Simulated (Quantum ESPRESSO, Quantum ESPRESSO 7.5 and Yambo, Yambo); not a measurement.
# Quasiparticle gap of PbS (Galena) in Yambo

Aim: the G0W0 gap of PbS (Galena) on PBE, step by step.

Calculated with Quantum ESPRESSO 7.5 and Yambo 5.3.0; PBE and many-body steps on it, plane waves.

The database entry behind the starting cell differs from later determinations by our own check (about 0.1 % short), so it need not match the best structure at ambient conditions.

### 1. The structure

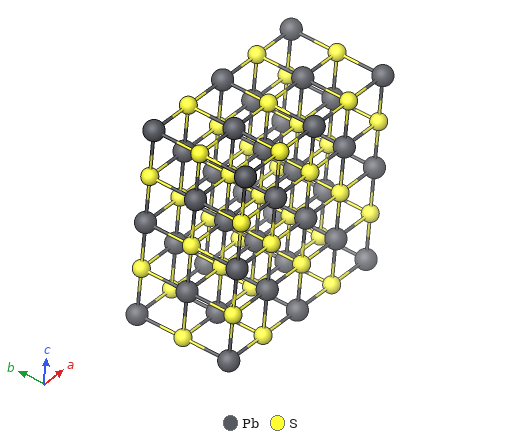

The starting structure, seen from a free direction (lead dark grey, sulfur yellow). 2×1×2 cells are drawn. This picture shows the conventional cell, with its axes. Some periodic images of atoms are drawn too.

The cell and positions come from the Crystallography Open Database and are kept as given unless a step says otherwise. Spin-orbit coupling is left out unless a step names it.

### 2. Ground state

This step: Quantum ESPRESSO 7.5; DFT, PBE, plane waves, norm-conserving pseudopotentials.

The ground-state density comes first.

pw.in

```
&control
  calculation = 'scf'
  prefix = 'x'
  outdir = 'o'
  pseudo_dir = 'pseudo'
/
&system
  ibrav = 0
  nat = 2
  ntyp = 2
  ecutwfc = 76.0
  nbnd = 19
  force_symmorphic = .true.
/
&electrons
  conv_thr = 1e-10
  electron_maxstep = 80
  mixing_beta = 0.5
/
ATOMIC_SPECIES
  Pb 207.2 Pb.upf
  S 32.06 S.upf
CELL_PARAMETERS angstrom
  0.0000000000 2.9657500000 2.9657500000
  2.9657500000 -0.0000000000 2.9657500000
  2.9657500000 2.9657500000 0.0000000000
ATOMIC_POSITIONS crystal
  Pb 0.0000000000 0.0000000000 0.0000000000
  S 0.5000000000 0.5000000000 0.5000000000
K_POINTS automatic
  6 6 6 0 0 0
```

The run is started by

```sh
OMP_NUM_THREADS=1 mpirun -n 4 pw.x -nk 4 -in pw.in > pw.out
```

Log:

```text
Program PWSCF v.7.5 starts

     This program is part of the open-source Quantum ESPRESSO suite
     for quantum simulation of materials; please cite
         "P. Giannozzi et al., J. Phys.:Condens. Matter 21 395502 (2009);
         "P. Giannozzi et al., J. Phys.:Condens. Matter 29 465901 (2017);
         "P. Giannozzi et al., J. Chem. Phys. 152 154105 (2020);
     in publications or presentations arising from this work. More details at
     Message from routine setup:
     using ibrav=0 with symmetry is DISCOURAGED, use correct ibrav instead

     G-vector sticks info

     bravais-lattice index     =            0
     lattice parameter (alat)  =       7.9259  a.u.
     unit-cell volume          =     352.0710 (a.u.)^3
     number of atoms/cell      =            2
     number of atomic types    =            2
     number of electrons       =        28.00
     number of Kohn-Sham states=           19
     kinetic-energy cutoff     =      76.0000  Ry
     charge density cutoff     =     304.0000  Ry
     scf convergence threshold =      1.0E-10
     mixing beta               =       0.5000
     number of iterations used =            8  plain     mixing
     Exchange-correlation= PBE
                           (   1   4   3   4   0   0   0)

     celldm(1)=   7.925897  celldm(2)=   0.000000  celldm(3)=   0.000000
     celldm(4)=   0.000000  celldm(5)=   0.000000  celldm(6)=   0.000000

     crystal axes: (cart. coord. in units of alat)
               a(1) = (   0.000000   0.707107   0.707107 )
               a(2) = (   0.707107  -0.000000   0.707107 )
               a(3) = (   0.707107   0.707107   0.000000 )

     reciprocal axes: (cart. coord. in units 2 pi/alat)
               b(1) = ( -0.707107  0.707107  0.707107 )
               b(2) = (  0.707107 -0.707107  0.707107 )
               b(3) = (  0.707107  0.707107 -0.707107 )
     Pseudo is Norm-conserving + core correction, Zval = 22.0
     Generated using ONCVPSP code by D. R. Hamann
     Using radial grid of 1692 points,  7 beta functions with:
     Pseudo is Norm-conserving + core correction, Zval =  6.0
     Generated using ONCVPSP code by D. R. Hamann
     Using radial grid of 1146 points,  6 beta functions with:
     Pb               22.00   207.20000     Pb( 1.00)
     S                 6.00    32.06000     S ( 1.00)

     48 Sym. Ops., with inversion, found

   Cartesian axes

     site n.     atom                  positions (alat units)
         1        Pb     tau(   1) = (   0.0000000   0.0000000   0.0000000  )
         2        S      tau(   2) = (   0.7071068   0.7071068   0.7071068  )

     number of k points=    16
                       cart. coord. in units 2pi/alat
        k(    1) = (   0.0000000   0.0000000   0.0000000), wk =   0.0092593
        k(    2) = (   0.1178511   0.1178511  -0.1178511), wk =   0.0740741
        k(    3) = (   0.2357023   0.2357023  -0.2357023), wk =   0.0740741
        k(    4) = (  -0.3535534  -0.3535534   0.3535534), wk =   0.0370370
        k(    5) = (   0.2357023   0.0000000  -0.0000000), wk =   0.0555556
        k(    6) = (   0.3535534   0.1178511  -0.1178511), wk =   0.2222222
        k(    7) = (  -0.2357023  -0.4714045   0.4714045), wk =   0.2222222
        k(    8) = (  -0.1178511  -0.3535534   0.3535534), wk =   0.2222222
        k(    9) = (   0.0000000  -0.2357023   0.2357023), wk =   0.1111111
        k(   10) = (   0.4714045   0.0000000  -0.0000000), wk =   0.0555556
     [... 4 further rows ...]
        k(   15) = (  -0.1178511  -0.3535534   0.5892557), wk =   0.2222222
        k(   16) = (  -0.7071068   0.2357023   0.0000000), wk =   0.1111111

     Dense  grid:    31283 G-vectors     FFT dimensions: (  45,  45,  45)

     Initial potential from superposition of free atoms

     starting charge      27.9978, renormalised to      28.0000
     Starting wfcs are   17 randomized atomic wfcs +    2 random wfcs

     per-process dynamical memory:    28.7 Mb

     Self-consistent Calculation

     iteration #  1     ecut=    76.00 Ry     beta= 0.50

     Threshold (ethr) on eigenvalues was too large:
     Diagonalizing with lowered threshold

     total energy              =    -441.68971311 Ry
     estimated scf accuracy    <       0.12693925 Ry

     iteration #  2     ecut=    76.00 Ry     beta= 0.50

     total energy              =    -441.72421095 Ry
     estimated scf accuracy    <       0.01814854 Ry

     iteration #  3     ecut=    76.00 Ry     beta= 0.50

     total energy              =    -441.72772253 Ry
     estimated scf accuracy    <       0.00100071 Ry

     iteration #  4     ecut=    76.00 Ry     beta= 0.50

     total energy              =    -441.72778931 Ry
     estimated scf accuracy    <       0.00002125 Ry

     iteration #  5     ecut=    76.00 Ry     beta= 0.50

     total energy              =    -441.72779597 Ry
     estimated scf accuracy    <       0.00000316 Ry

     iteration #  6     ecut=    76.00 Ry     beta= 0.50

     total energy              =    -441.72779615 Ry
     estimated scf accuracy    <       0.00000080 Ry

     iteration #  7     ecut=    76.00 Ry     beta= 0.50

     total energy              =    -441.72779626 Ry
     estimated scf accuracy    <       0.00000005 Ry

     iteration #  8     ecut=    76.00 Ry     beta= 0.50

     total energy              =    -441.72779627 Ry
     estimated scf accuracy    <          1.8E-09 Ry

     iteration #  9     ecut=    76.00 Ry     beta= 0.50

     total energy              =    -441.72779627 Ry
     estimated scf accuracy    <          1.7E-10 Ry

     iteration # 10     ecut=    76.00 Ry     beta= 0.50

     End of self-consistent calculation

          k = 0.0000 0.0000 0.0000 (  3839 PWs)   bands (ev):

  -129.8088 -71.4990 -71.4990 -71.4990  -6.9200  -6.9200  -6.9200  -6.9039
    -6.9039  -3.6873   3.8699   7.7371   7.7371   7.7371  15.1248  15.1248
    15.1248  16.6175  16.6175

          k = 0.1179 0.1179-0.1179 (  3906 PWs)   bands (ev):

  -129.8090 -71.4990 -71.4990 -71.4990  -6.9188  -6.9177  -6.9177  -6.9025
    -6.9025  -3.4540   3.1215   7.8106   7.8106   8.2868  13.3255  13.9257
    13.9257  16.5825  17.2199

          k = 0.2357 0.2357-0.2357 (  3897 PWs)   bands (ev):

  -129.8090 -71.4991 -71.4990 -71.4990  -6.9304  -6.9304  -6.9173  -6.8823
    -6.8823  -2.8625   1.7807   8.0004   8.0004   9.1754  11.3839  12.4669
    12.4669  17.2781  18.6083

          k =-0.3536-0.3536 0.3536 (  3906 PWs)   bands (ev):

     [... further k-points ...]

     highest occupied, lowest unoccupied level (ev):     9.9081   10.2763

!    total energy              =    -441.72779627 Ry
     estimated scf accuracy    <          3.9E-11 Ry

     The total energy is the sum of the following terms:
     one-electron contribution =    -258.46292380 Ry
     hartree contribution      =     129.44472288 Ry
     xc contribution           =     -74.34407730 Ry
     ewald contribution        =    -238.36551806 Ry

     convergence has been achieved in  10 iterations

     XML data file, charge density, pseudopotentials, collected wavefunctions

=------------------------------------------------------------------------------=
   JOB DONE.
=------------------------------------------------------------------------------=
```

Wall time 7 s (4 MPI ranks of Arm Neoverse V1, shared host); peak memory 0.27 GiB; 28 s of CPU time.

Numbers from this step:

- total energy: -6010.0128 eV
- gap: 0.3682 eV
- k of the valence top: 0, 0, -0.5
- k of the conduction bottom: 0, 0, -0.5
- least direct gap: 0.3682 eV

The gap is direct, at (0.000, 0.000, -0.500).

### 3. Bands along the symmetry lines

Levels along a band path, at the cheap level, show where the edges lie and whether the meshes to come will hold them.

pw.in

```
&control
  calculation = 'bands'
  prefix = 'x'
  outdir = 'o'
  pseudo_dir = 'pseudo'
/
&system
  ibrav = 0
  nat = 2
  ntyp = 2
  ecutwfc = 76.0
  nbnd = 20
  force_symmorphic = .true.
/
&electrons
  conv_thr = 1e-9
  electron_maxstep = 80
  diago_full_acc = .true.
  diago_thr_init = 5e-6
/
ATOMIC_SPECIES
  Pb 207.2 Pb.upf
  S 32.06 S.upf
CELL_PARAMETERS angstrom
  0.0000000000 2.9657500000 2.9657500000
  2.9657500000 -0.0000000000 2.9657500000
  2.9657500000 2.9657500000 0.0000000000
ATOMIC_POSITIONS crystal
  Pb 0.0000000000 0.0000000000 0.0000000000
  S 0.5000000000 0.5000000000 0.5000000000
K_POINTS crystal
  50
  0.00000000 0.00000000 0.00000000 1
  0.06250000 0.00000000 0.06250000 1
  0.12500000 0.00000000 0.12500000 1
  0.18750000 0.00000000 0.18750000 1
  0.25000000 0.00000000 0.25000000 1
  0.31250000 0.00000000 0.31250000 1
  0.37500000 0.00000000 0.37500000 1
  0.43750000 0.00000000 0.43750000 1
  0.50000000 0.00000000 0.50000000 1
  0.51562500 0.03125000 0.51562500 1
  0.53125000 0.06250000 0.53125000 1
  0.54687500 0.09375000 0.54687500 1
  0.56250000 0.12500000 0.56250000 1
  0.57812500 0.15625000 0.57812500 1
  0.59375000 0.18750000 0.59375000 1
  0.60937500 0.21875000 0.60937500 1
  0.62500000 0.25000000 0.62500000 1
  0.37500000 0.37500000 0.75000000 1
  0.32812500 0.32812500 0.65625000 1
  0.28125000 0.28125000 0.56250000 1
  0.23437500 0.23437500 0.46875000 1
  0.18750000 0.18750000 0.37500000 1
  0.14062500 0.14062500 0.28125000 1
  0.09375000 0.09375000 0.18750000 1
  0.04687500 0.04687500 0.09375000 1
  0.00000000 0.00000000 0.00000000 1
  0.06250000 0.06250000 0.06250000 1
  0.12500000 0.12500000 0.12500000 1
  0.18750000 0.18750000 0.18750000 1
  0.25000000 0.25000000 0.25000000 1
  0.31250000 0.31250000 0.31250000 1
  0.37500000 0.37500000 0.37500000 1
  0.43750000 0.43750000 0.43750000 1
  0.50000000 0.50000000 0.50000000 1
  0.50000000 0.46875000 0.53125000 1
  0.50000000 0.43750000 0.56250000 1
  0.50000000 0.40625000 0.59375000 1
  0.50000000 0.37500000 0.62500000 1
  0.50000000 0.34375000 0.65625000 1
  0.50000000 0.31250000 0.68750000 1
  0.50000000 0.28125000 0.71875000 1
  0.50000000 0.25000000 0.75000000 1
  0.50000000 0.21875000 0.71875000 1
  0.50000000 0.18750000 0.68750000 1
  0.50000000 0.15625000 0.65625000 1
  0.50000000 0.12500000 0.62500000 1
  0.50000000 0.09375000 0.59375000 1
  0.50000000 0.06250000 0.56250000 1
  0.50000000 0.03125000 0.53125000 1
  0.50000000 0.00000000 0.50000000 1
```

Log:

```text
[banner, memory and clock lines left out]
Program PWSCF v.7.5 starts

     Atomic positions and unit cell read from directory:
     o/x.save/

     Message from routine setup:
     using ibrav=0 with symmetry is DISCOURAGED, use correct ibrav instead

     G-vector sticks info

     bravais-lattice index     =            0
     lattice parameter (alat)  =       7.9259  a.u.
     unit-cell volume          =     352.0710 (a.u.)^3
     number of atoms/cell      =            2
     number of atomic types    =            2
     number of electrons       =        28.00
     number of Kohn-Sham states=           20
     kinetic-energy cutoff     =      76.0000  Ry
     charge density cutoff     =     304.0000  Ry
     Exchange-correlation= PBE
                           (   1   4   3   4   0   0   0)

     celldm(1)=   7.925897  celldm(2)=   0.000000  celldm(3)=   0.000000
     celldm(4)=   0.000000  celldm(5)=   0.000000  celldm(6)=   0.000000

     crystal axes: (cart. coord. in units of alat)
               a(1) = (   0.000000   0.707107   0.707107 )
               a(2) = (   0.707107  -0.000000   0.707107 )
               a(3) = (   0.707107   0.707107   0.000000 )

     reciprocal axes: (cart. coord. in units 2 pi/alat)
               b(1) = ( -0.707107  0.707107  0.707107 )
               b(2) = (  0.707107 -0.707107  0.707107 )
               b(3) = (  0.707107  0.707107 -0.707107 )
     Pseudo is Norm-conserving + core correction, Zval = 22.0
     Generated using ONCVPSP code by D. R. Hamann
     Using radial grid of 1692 points,  7 beta functions with:
     Pseudo is Norm-conserving + core correction, Zval =  6.0
     Generated using ONCVPSP code by D. R. Hamann
     Using radial grid of 1146 points,  6 beta functions with:
     Pb               22.00   207.20000     Pb( 1.00)
     S                 6.00    32.06000     S ( 1.00)

     48 Sym. Ops., with inversion, found

   Cartesian axes

     site n.     atom                  positions (alat units)
         1        Pb     tau(   1) = (   0.0000000   0.0000000   0.0000000  )
         2        S      tau(   2) = (   0.7071068   0.7071068   0.7071068  )

     number of k points=    50
                       cart. coord. in units 2pi/alat
        k(    1) = (   0.0000000   0.0000000   0.0000000), wk =   0.0400000
        k(    2) = (   0.0000000   0.0883883   0.0000000), wk =   0.0400000
        k(    3) = (   0.0000000   0.1767767   0.0000000), wk =   0.0400000
[...]
[... 38 further rows ...]
        k(   49) = (   0.0441942   0.7071068   0.0000000), wk =   0.0400000
        k(   50) = (   0.0000000   0.7071068   0.0000000), wk =   0.0400000

     Dense  grid:    31283 G-vectors     FFT dimensions: (  45,  45,  45)

     The potential is recalculated from file :
     o/x.save/charge-density

     Starting wfcs are   17 randomized atomic wfcs +    3 random wfcs

     Band Structure Calculation

     End of band structure calculation

          k = 0.0000 0.0000 0.0000 (  3839 PWs)   bands (ev):

  -129.8090 -71.4991 -71.4991 -71.4991  -6.9201  -6.9201  -6.9201  -6.9040
    -6.9040  -3.6873   3.8699   7.7371   7.7371   7.7371  15.1248  15.1248
    15.1248  16.6175  16.6175  16.6175

          k = 0.0000 0.0884 0.0000 (  3895 PWs)   bands (ev):

  -129.8091 -71.4991 -71.4991 -71.4991  -6.9210  -6.9179  -6.9179  -6.9068
[...]
14.9810  16.2937  16.9674  16.9675

          k = 0.0000 0.1768 0.0000 (  3911 PWs)   bands (ev):

[...]
14.7880  15.7041  17.7622  17.7622

          k =-0.0000 0.2652 0.0000 (  3931 PWs)   bands (ev):

[...]
k = 0.0000 0.4419-0.0000 (  3956 PWs)   bands (ev):

[...]
k =-0.0000 0.5303 0.0000 (  3960 PWs)   bands (ev):

[...]
k = 0.0000 0.6187-0.0000 (  3952 PWs)   bands (ev):

[...]
k = 0.4640 0.4640-0.0000 (  3945 PWs)   bands (ev):

[...]
k = 0.3315 0.3315-0.0000 (  3931 PWs)   bands (ev):

[...]
k = 0.3094 0.7071-0.0000 (  3948 PWs)   bands (ev):

[...]
k = 0.2210 0.7071-0.0000 (  3946 PWs)   bands (ev):

[...]
k = 0.1768 0.7071-0.0000 (  3946 PWs)   bands (ev):

[...]
k = 0.0442 0.7071 0.0000 (  3950 PWs)   bands (ev):

[...]
15.4646  15.6381  21.0284  21.8408

          k = 0.0000 0.7071 0.0000 (  3940 PWs)   bands (ev):

  -129.8092 -71.4992 -71.4992 -71.4992  -7.0583  -6.9454  -6.8783  -6.8593
    -6.8593  -2.0170   2.7069   4.7152   6.4692   6.4692  13.7698  15.4837
    15.5933  15.5933  20.9544  22.0076

     XML data file, pseudopotentials, collected wavefunctions
```

It took 6.1 s on 4 MPI ranks; peak memory 0.22 GiB.

Numbers from this step:

```
gap                        : 0.3682 eV
k of the valence top       : 0.5, 0.5, 0.5
k of the conduction bottom : 0.5, 0.5, 0.5
least direct gap           : 0.3682 eV
```

The gap is 0.368 eV, as in the run before at this level.

Electronic bands along the path, in eV, zero at the top of the highest filled band:

```csv
point,band 11,band 12,band 13,band 14,band 15,band 16,band 17,band 18
Γ,-6.04,-2.17,-2.17,-2.17,5.22,5.22,5.22,6.71
X,-7.20,-5.19,-3.44,-3.44,3.86,5.58,5.69,5.69
U,-7.98,-4.77,-2.94,-2.48,3.33,4.13,5.05,6.22
jump to K,-7.98,-4.77,-2.94,-2.48,3.33,4.13,5.05,6.22
Γ,-6.04,-2.17,-2.17,-2.17,5.22,5.22,5.22,6.71
L,-8.85,-1.78,-1.78,0.00,0.37,1.96,1.96,8.67
W,-7.95,-4.42,-4.42,-1.03,2.19,4.66,4.66,8.16
X,-7.20,-5.19,-3.44,-3.44,3.86,5.58,5.69,5.69
```

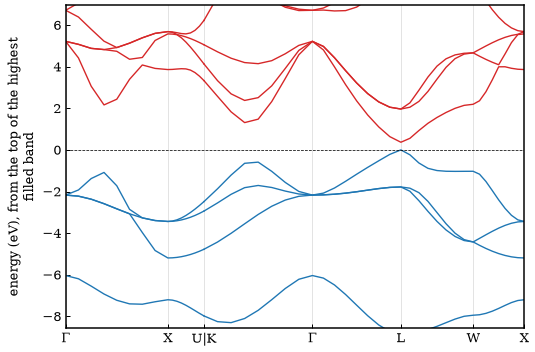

Electronic bands along the path; lines of filled and empty bands in two colours.

### 4. Empty states on the mesh, 4×4×4 mesh, 90 bands

The sums over transitions need many empty states on a uniform mesh; this step solves for them.

pw.in

```
&control
  calculation = 'nscf'
  prefix = 'x'
  outdir = 'o'
  pseudo_dir = 'pseudo'
/
&system
  ibrav = 0
  nat = 2
  ntyp = 2
  ecutwfc = 76.0
  nbnd = 90
  force_symmorphic = .true.
/
&electrons
  conv_thr = 1e-9
  electron_maxstep = 80
  diago_full_acc = .true.
  diago_thr_init = 5e-6
/
ATOMIC_SPECIES
  Pb 207.2 Pb.upf
  S 32.06 S.upf
CELL_PARAMETERS angstrom
  0.0000000000 2.9657500000 2.9657500000
  2.9657500000 -0.0000000000 2.9657500000
  2.9657500000 2.9657500000 0.0000000000
ATOMIC_POSITIONS crystal
  Pb 0.0000000000 0.0000000000 0.0000000000
  S 0.5000000000 0.5000000000 0.5000000000
K_POINTS automatic
  4 4 4 0 0 0
```

Log:

```text
[banner, memory and clock lines left out]
Program PWSCF v.7.5 starts

     Atomic positions and unit cell read from directory:
     o/x.save/

     Message from routine setup:
     using ibrav=0 with symmetry is DISCOURAGED, use correct ibrav instead

     G-vector sticks info

     bravais-lattice index     =            0
     lattice parameter (alat)  =       7.9259  a.u.
     unit-cell volume          =     352.0710 (a.u.)^3
     number of atoms/cell      =            2
     number of atomic types    =            2
     number of electrons       =        28.00
     number of Kohn-Sham states=           90
     kinetic-energy cutoff     =      76.0000  Ry
     charge density cutoff     =     304.0000  Ry
     Exchange-correlation= PBE
                           (   1   4   3   4   0   0   0)

     celldm(1)=   7.925897  celldm(2)=   0.000000  celldm(3)=   0.000000
     celldm(4)=   0.000000  celldm(5)=   0.000000  celldm(6)=   0.000000

     crystal axes: (cart. coord. in units of alat)
               a(1) = (   0.000000   0.707107   0.707107 )
               a(2) = (   0.707107  -0.000000   0.707107 )
               a(3) = (   0.707107   0.707107   0.000000 )

     reciprocal axes: (cart. coord. in units 2 pi/alat)
               b(1) = ( -0.707107  0.707107  0.707107 )
               b(2) = (  0.707107 -0.707107  0.707107 )
               b(3) = (  0.707107  0.707107 -0.707107 )
     Pseudo is Norm-conserving + core correction, Zval = 22.0
     Generated using ONCVPSP code by D. R. Hamann
     Using radial grid of 1692 points,  7 beta functions with:
     Pseudo is Norm-conserving + core correction, Zval =  6.0
     Generated using ONCVPSP code by D. R. Hamann
     Using radial grid of 1146 points,  6 beta functions with:
     Pb               22.00   207.20000     Pb( 1.00)
     S                 6.00    32.06000     S ( 1.00)

     48 Sym. Ops., with inversion, found

   Cartesian axes

     site n.     atom                  positions (alat units)
         1        Pb     tau(   1) = (   0.0000000   0.0000000   0.0000000  )
         2        S      tau(   2) = (   0.7071068   0.7071068   0.7071068  )

     number of k points=     8
                       cart. coord. in units 2pi/alat
        k(    1) = (   0.0000000   0.0000000   0.0000000), wk =   0.0312500
        k(    2) = (   0.1767767   0.1767767  -0.1767767), wk =   0.2500000
        k(    3) = (  -0.3535534  -0.3535534   0.3535534), wk =   0.1250000
[...]
k(    7) = (  -0.7071068   0.0000000   0.0000000), wk =   0.0937500
        k(    8) = (  -0.7071068   0.3535534   0.0000000), wk =   0.1875000

     Dense  grid:    31283 G-vectors     FFT dimensions: (  45,  45,  45)

     The potential is recalculated from file :
     o/x.save/charge-density

     Starting wfcs are   17 randomized atomic wfcs +   73 random wfcs

     Band Structure Calculation

     End of band structure calculation

          k = 0.0000 0.0000 0.0000 (  3839 PWs)   bands (ev):

  -129.8090 -71.4991 -71.4991 -71.4991  -6.9201  -6.9201  -6.9201  -6.9040
    -6.9040  -3.6873   3.8699   7.7371   7.7371   7.7371  15.1248  15.1248
    15.1248  16.6175  16.6175  16.6175  18.5810  18.9696  18.9696  19.2063
[...]
78.2234  78.3416

          k = 0.1768 0.1768-0.1768 (  3927 PWs)   bands (ev):

[...]
76.4654  77.5608

          k =-0.3536-0.3536 0.3536 (  3906 PWs)   bands (ev):

[...]
63.0714  63.0714  63.9241  65.5833  66.5053  66.5053  67.3584  67.9806
    68.1546  68.1546  68.3921  72.1121  72.1121  72.3331  72.3331  72.6910
    73.8994  73.8995

          k = 0.3536 0.0000 0.0000 (  3928 PWs)   bands (ev):

     [... further k-points ...]

     highest occupied, lowest unoccupied level (ev):     9.9081   10.2763

     XML data file, pseudopotentials, collected wavefunctions
```

The job ended after 6.8 s (4 MPI ranks; peak memory 0.32 GiB; 27 s of CPU time).

This step gave:

```yaml
gap: 0.3682 eV
k_of_the_valence_top: 0, 0, -0.5
k_of_the_conduction_bottom: 0, 0, -0.5
least_direct_gap: 0.3682 eV
k_points_computed: 8
lowest_point_of_the_top_converged_band_above_the_valence_top: 63.8955 eV
```

On this mesh the gap is 0.368 eV.

[end of part 1 of 2]

[Paths, hosts, dates, memory and timing lines, banners, echoed tables and standing remarks are left out of the program output.]

[Logs are printed without paths, hosts, clocks, repeated set-up lines and the standing remarks that a program may print on its own settings, such as how far it seeks lower states.]

[Runs of the session that timed out or met a known fault of the program may be left out.]

[Hosts, paths, dates, database ids (printed as entryN), source tags and the programs' standing remarks are cut or masked in the printed files.]
